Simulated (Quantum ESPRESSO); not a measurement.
**CoTe: which magnetic order is lowest**

Wanted: the moments of CoTe and the energy of each order that was tried.

Method: PBE with U = 3.5 eV on Co d (ortho-atomic projectors); plane waves with GBRV 1.5 PBE potentials, no spin-orbit coupling, in Quantum ESPRESSO 7.5.

The database entry behind the starting cell differs from later determinations by our own check (0.1 to 0.3 % short, probably kX units), so it need not match the best structure at ambient conditions.

### Step 1. The starting structure

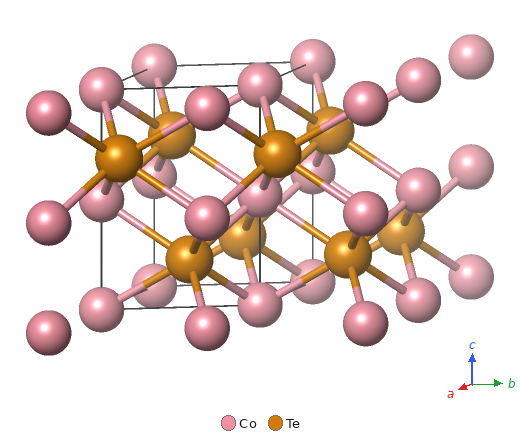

Start, viewed slightly off an axis; cobalt pink, tellurium orange. 2×2×1 cells are drawn. Bonds to atoms that aren't drawn are left out. Some periodic images of atoms are drawn too.

The cell comes from the Crystallography Open Database.

### Step 2. Start 1: ferro ++

The signs are those of the starting moments on the seeded atoms, the atoms that are given a moment.

pw.in reads:

```
&CONTROL
  calculation = 'scf'
  prefix = 'pwscf'
  outdir = './tmp'
  pseudo_dir = './pseudo'
  disk_io = 'nowf'
/
&SYSTEM
  ibrav = 0
  celldm(1) = 8
  nat = 4
  ntyp = 2
  ecutwfc = 40
  ecutrho = 280
  nbnd = 35
  occupations = 'smearing'
  smearing = 'fd'
  degauss = 0.00367493
  nspin = 2
  starting_magnetization(1) = 0.1765
  starting_magnetization(2) = 0
/
&ELECTRONS
  conv_thr = 8d-09
  electron_maxstep = 150
  mixing_beta = 0.3
/
ATOMIC_SPECIES
Co     58.9332 co_pbe_v1.2.uspp.F.UPF
Te    127.6000 te_pbe_v1.uspp.F.UPF
CELL_PARAMETERS alat
   0.9179344650370    0.0000000000000    0.0000000000000
  -0.4589672325185    0.7949545657298    0.0000000000000
   0.0000000000000    0.0000000000000    1.2661165034993
ATOMIC_POSITIONS crystal
Co      0.0000000000    0.0000000000    0.0000000000
Co      0.0000000000    0.0000000000    0.5000000000
Te      0.3333333333    0.6666666667    0.2500000000
Te      0.6666666667    0.3333333333    0.7500000000
K_POINTS automatic
8 8 4 0 0 0
HUBBARD {ortho-atomic}
U Co-3d 3.5000
```

Started as:

```bash
$ OMP_NUM_THREADS=1 mpirun -n 4 pw.x -nk 4 -in pw.in > pw.out
```

What it wrote:

```text
Program PWSCF v.7.5 starts

     Message from routine setup:
     using ibrav=0 with symmetry is DISCOURAGED, use correct ibrav instead

     K-points division:     npool     =       4
     Subspace diagonalization in iterative solution of the eigenvalue problem:

     G-vector sticks info
     --------------------
     sticks:   dense  smooth     PW     G-vecs:    dense   smooth      PW
     Sum        1039     595    187                37511    16151    2681

     Using Slab Decomposition

     bravais-lattice index     =            0
     lattice parameter (alat)  =       8.0000  a.u.
     unit-cell volume          =     473.0397 (a.u.)^3
     number of atoms/cell      =            4
     number of atomic types    =            2
     number of electrons       =        46.00
     number of Kohn-Sham states=           35
     kinetic-energy cutoff     =      40.0000  Ry
     charge density cutoff     =     280.0000  Ry
     scf convergence threshold =      8.0E-09
     mixing beta               =       0.3000
     number of iterations used =            8  plain     mixing
     Exchange-correlation= SLA  PW   PBE  PBE
                           (   1   4   3   4   0   0   0)
     Hubbard projectors: ortho-atomic
     Hubbard parameters of DFT+U (Dudarev formulation) in eV:
     U(Co-3d) =  3.5000

     Internal variables: lda_plus_u =T, lda_plus_u_kind = 0

     Internal variables: orbital_resolved =F, hub_pot_fix =F, apply_U = F

     celldm(1)=   8.000000  celldm(2)=   0.000000  celldm(3)=   0.000000
     celldm(4)=   0.000000  celldm(5)=   0.000000  celldm(6)=   0.000000

     crystal axes: (cart. coord. in units of alat)
               a(1) = (   0.917934   0.000000   0.000000 )
               a(2) = (  -0.458967   0.794955   0.000000 )
               a(3) = (   0.000000   0.000000   1.266117 )

     reciprocal axes: (cart. coord. in units 2 pi/alat)
               b(1) = (  1.089402  0.628967 -0.000000 )
               b(2) = (  0.000000  1.257934  0.000000 )
               b(3) = (  0.000000 -0.000000  0.789817 )

     PseudoPot. # 1 for Co read from file:
     co_pbe_v1.2.uspp.F.UPF
     Pseudo is Ultrasoft + core correction, Zval = 17.0
     Generated by new atomic code, or converted to UPF format
     Using radial grid of  863 points,  6 beta functions with:
                l(1) =   0
                l(2) =   0
                l(3) =   1
                l(4) =   1
                l(5) =   2
                l(6) =   2
     Q(r) pseudized with  8 coefficients,  rinner =    1.200   1.200   1.200
                                                       1.200   1.200

     PseudoPot. # 2 for Te read from file:
     te_pbe_v1.uspp.F.UPF
     Pseudo is Ultrasoft + core correction, Zval =  6.0
     Generated by new atomic code, or converted to UPF format
     Using radial grid of  891 points,  5 beta functions with:
                l(1) =   0
                l(2) =   0
                l(3) =   1
                l(4) =   1
                l(5) =   2
     Q(r) pseudized with  6 coefficients,  rinner =    1.800   1.800   1.800
                                                       1.800   1.800

     atomic species   valence    mass     pseudopotential
     Co               17.00    58.93320     Co( 1.00)
     Te                6.00   127.60000     Te( 1.00)

     Starting magnetic structure
     atomic species   magnetization
     Co              0.176
     Te              0.000

     24 Sym. Ops., with inversion, found (12 have fractional translation)

   Cartesian axes

     site n.     atom                  positions (alat units)
         1        Co     tau(   1) = (   0.0000000   0.0000000   0.0000000  )
         2        Co     tau(   2) = (   0.0000000   0.0000000   0.6330583  )
         3        Te     tau(   3) = (  -0.0000000   0.5299697   0.3165291  )
         4        Te     tau(   4) = (   0.4589672   0.2649849   0.9495874  )

     number of k points=    30  Fermi-Dirac smearing, width (Ry)=  0.0037
                       cart. coord. in units 2pi/alat
        k(    1) = (   0.0000000   0.0000000   0.0000000), wk =   0.0039062
        k(    2) = (   0.0000000   0.0000000   0.1974542), wk =   0.0078125
        k(    3) = (   0.0000000   0.0000000  -0.3949084), wk =   0.0039062
        k(    4) = (   0.0000000   0.1572417   0.0000000), wk =   0.0234375
        k(    5) = (   0.0000000   0.1572417   0.1974542), wk =   0.0468750
        [... 25 further k-points ...]

     Dense  grid:    37511 G-vectors     FFT dimensions: (  40,  40,  54)

     Smooth grid:    16151 G-vectors     FFT dimensions: (  30,  30,  48)

     Check: negative core charge=   -0.000012
     Generating pointlists ...
     new r_m :   0.2546 (alat units)  2.0371 (a.u.) for type    1
     new r_m :   0.2546 (alat units)  2.0371 (a.u.) for type    2

     Initial potential from superposition of free atoms

     starting charge      43.9996, renormalised to      46.0000

     STARTING HUBBARD OCCUPATIONS:

     =================== HUBBARD OCCUPATIONS ===================
     ------------------------ ATOM    1 ------------------------
     Tr[ns(  1)] (up, down, total) =   5.00000  2.00000  7.00000
     Atomic magnetic moment for atom   1 =   3.00000
     [... lines left out ...]
     ------------------------ ATOM    2 ------------------------
     Tr[ns(  2)] (up, down, total) =   5.00000  2.00000  7.00000
     Atomic magnetic moment for atom   2 =   3.00000
     [... lines left out ...]
     Number of occupied Hubbard levels =   14.0000

     Atomic wfc used for Hubbard projectors are orthogonalized

     Starting wfcs are   34 randomized atomic wfcs +    1 random wfcs

     Self-consistent Calculation

     iteration #  1     ecut=    40.00 Ry     beta= 0.30
     Davidson diagonalization with overlap
     ethr =  1.00E-02,  avg # of iterations =  5.6

     =================== HUBBARD OCCUPATIONS ===================
     ------------------------ ATOM    1 ------------------------
     Tr[ns(  1)] (up, down, total) =   4.07343  0.91896  4.99239
     Atomic magnetic moment for atom   1 =   3.15447
     [... lines left out ...]
     ------------------------ ATOM    2 ------------------------
     Tr[ns(  2)] (up, down, total) =   4.07343  0.91896  4.99239
     Atomic magnetic moment for atom   2 =   3.15447
     [... lines left out ...]
     Number of occupied Hubbard levels =    9.9848

     total energy              =    -643.48964445 Ry
     estimated scf accuracy    <      18.17650940 Ry

     total magnetization       =     6.15 Bohr mag/cell
     absolute magnetization    =     6.46 Bohr mag/cell

     iteration #  2     ecut=    40.00 Ry     beta= 0.30
     Davidson diagonalization with overlap
     ethr =  1.00E-02,  avg # of iterations =  3.1

     total energy              =    -647.88510261 Ry
     estimated scf accuracy    <      19.64576715 Ry

     total magnetization       =     0.27 Bohr mag/cell
     absolute magnetization    =     0.49 Bohr mag/cell

     iteration #  3     ecut=    40.00 Ry     beta= 0.30
     Davidson diagonalization with overlap
     ethr =  1.00E-02,  avg # of iterations =  2.0

     total energy              =    -649.50475831 Ry
     estimated scf accuracy    <       0.36918816 Ry

     total magnetization       =     3.38 Bohr mag/cell
     absolute magnetization    =     3.78 Bohr mag/cell

     [... further iterations left out ...]

     iteration # 15     ecut=    40.00 Ry     beta= 0.30
     Davidson diagonalization with overlap
     ethr =  1.64E-08,  avg # of iterations =  1.5

     total energy              =    -649.67589346 Ry
     estimated scf accuracy    <       0.00000040 Ry

     total magnetization       =     2.38 Bohr mag/cell
     absolute magnetization    =     3.39 Bohr mag/cell

     iteration # 16     ecut=    40.00 Ry     beta= 0.30
     Davidson diagonalization with overlap
     ethr =  8.59E-10,  avg # of iterations =  2.0

     total energy              =    -649.67589429 Ry
     estimated scf accuracy    <       0.00000008 Ry

     total magnetization       =     2.38 Bohr mag/cell
     absolute magnetization    =     3.39 Bohr mag/cell

     iteration # 17     ecut=    40.00 Ry     beta= 0.30
     Davidson diagonalization with overlap
     ethr =  1.77E-10,  avg # of iterations =  2.0

     total energy              =    -649.67589433 Ry
     estimated scf accuracy    <       0.00000012 Ry

     total magnetization       =     2.38 Bohr mag/cell
     absolute magnetization    =     3.39 Bohr mag/cell

     iteration # 18     ecut=    40.00 Ry     beta= 0.30
     Davidson diagonalization with overlap
     ethr =  1.77E-10,  avg # of iterations =  1.6

     Magnetic moment per site  (integrated on atomic sphere of radius R)
     atom   1 (R=0.255)  charge= 15.9177  magn=  1.4314
     atom   2 (R=0.255)  charge= 15.9177  magn=  1.4314
     atom   3 (R=0.255)  charge=  2.9575  magn= -0.1351
     atom   4 (R=0.255)  charge=  2.9575  magn= -0.1351

     End of self-consistent calculation

     =================== HUBBARD OCCUPATIONS ===================
     ------------------------ ATOM    1 ------------------------
     Tr[ns(  1)] (up, down, total) =   4.66917  3.21979  7.88895
     Atomic magnetic moment for atom   1 =   1.44938
     [... lines left out ...]
     ------------------------ ATOM    2 ------------------------
     Tr[ns(  2)] (up, down, total) =   4.66917  3.21979  7.88895
     Atomic magnetic moment for atom   2 =   1.44938
     [... lines left out ...]
     Number of occupied Hubbard levels =   15.7779

     [... lines left out ...]
     the Fermi energy is    12.8324 ev

!    total energy              =    -649.67589441 Ry
     estimated scf accuracy    <          4.9E-09 Ry
     smearing contrib. (-TS)   =      -0.00110532 Ry
     internal energy E=F+TS    =    -649.67478909 Ry

     The total energy is F=E-TS. E is the sum of the following terms:
     one-electron contribution =    -479.10699192 Ry
     hartree contribution      =     264.02720193 Ry
     xc contribution           =     -94.85310715 Ry
     ewald contribution        =    -339.94943233 Ry
     Hubbard energy            =       0.20754038 Ry

     total magnetization       =     2.38 Bohr mag/cell
     absolute magnetization    =     3.39 Bohr mag/cell

     convergence has been achieved in  18 iterations

=------------------------------------------------------------------------------=
   JOB DONE.
=------------------------------------------------------------------------------=
```

Elapsed: 38 s, on 4 MPI ranks of Intel Xeon Platinum 8559C (Emerald Rapids), shared host; peak memory 0.51 GiB.

Spin moment in the atom's sphere by atom:

```csv
atom,spin moment in the atom's sphere (μB)
Co1,1.43
Co2,1.43
Te3,-0.14
Te4,-0.14
```

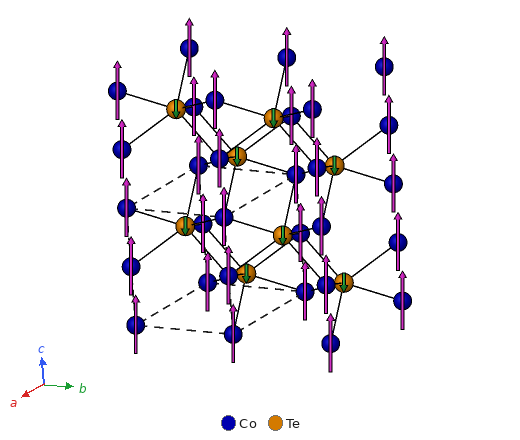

Spin moment in the atom's sphere as arrows, the longest 1.43 μB. Up and down stand for the sign. Arrows give size and sign along the axis of quantisation, drawn up and down the page. Each arrow also spans its atom, so small moments look longer than they are. The two directions have two colours. Bonds to atoms that aren't drawn are left out. 1×2×2 cells are drawn. Some periodic images of atoms are drawn too.

This step gave:

```
smearing term TS       : 0.01504 eV
magnetization          : 2.381 μB
absolute magnetization : 3.388 μB
final state            : ferromagnetic
```

(Continued in part 2 of 3.)

[Logs and program files are shortened in this print: banners, set-up blocks, solver, clock and traceback lines can be left out without a mark of their own.]

[Logs are printed without paths, hosts, clocks, repeated set-up lines and the standing remarks that a program may print on its own settings, such as how far it seeks lower states.]

[Hosts, paths, dates, database ids (printed as entryN), source tags and the programs' standing remarks are cut or masked in the printed files.]

[Where a cell is said to come from a database of computed structures, the database is the Materials Project.]
